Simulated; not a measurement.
# ZnCu₂GeS₄: X-ray emission and the states behind it

ZnCu₂GeS₄ in the orthorhombic space group Pmn2₁, a = 7.403 Å, b = 6.470 Å and c = 6.152 Å. Computed with LDA (a plane-wave cutoff of 420 eV and 4 × 4 × 4 k-points); the density of states was taken on 6 × 6 × 6 k-points. Each emission line was made from the density of states around the emitting atom, broadened by 0.3 eV (Gaussian, full width), by the core hole's lifetime and by 0.08 eV more for each eV of depth, for the lifetime of the hole that is left in the band, without transition matrix elements; energies count from the valence-band top, not from the core level.

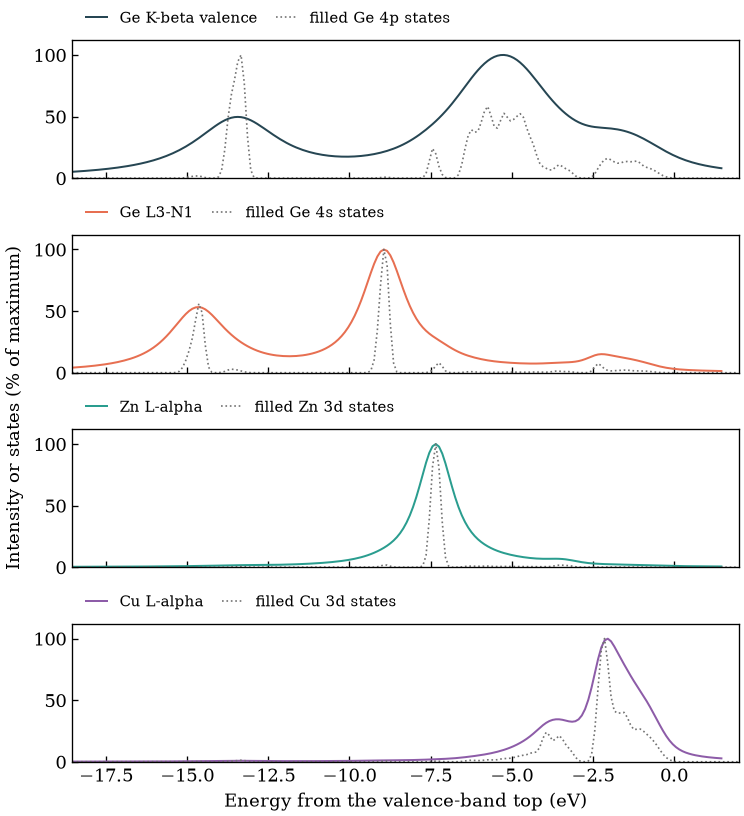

Maxima of at least 15 % of a line's height: Ge K-beta valence at −13.5 eV (50 %) and −5.3 eV (100 %); Ge L3-N1 at −14.7 eV (53 %), −8.9 eV (100 %) and −2.2 eV (15 %); Zn L-alpha at −7.4 eV; Cu L-alpha at −3.6 eV (35 %) and −2.1 eV (100 %). Each line shows only some of the states around its own atom: Ge K-beta valence the p states of Ge; Ge L3-N1 the s states of Ge; Zn L-alpha the d states of Zn; Cu L-alpha the d states of Cu.

LDA puts filled localised shells such as Zn 3d too high; measured ones lie deeper as a rule. Whether ZnCu₂GeS₄ takes this structure at room conditions isn't tested here.

Measured cost: 3.7 min on 4 threads of Arm Neoverse V2, shared host (SCF, states at listed k-points, bands and DOS, LDA, ZnCu2GeS4, 16 atoms, k-mesh 4×4×4, cutoff 420 eV, dense mesh 6×6×6).
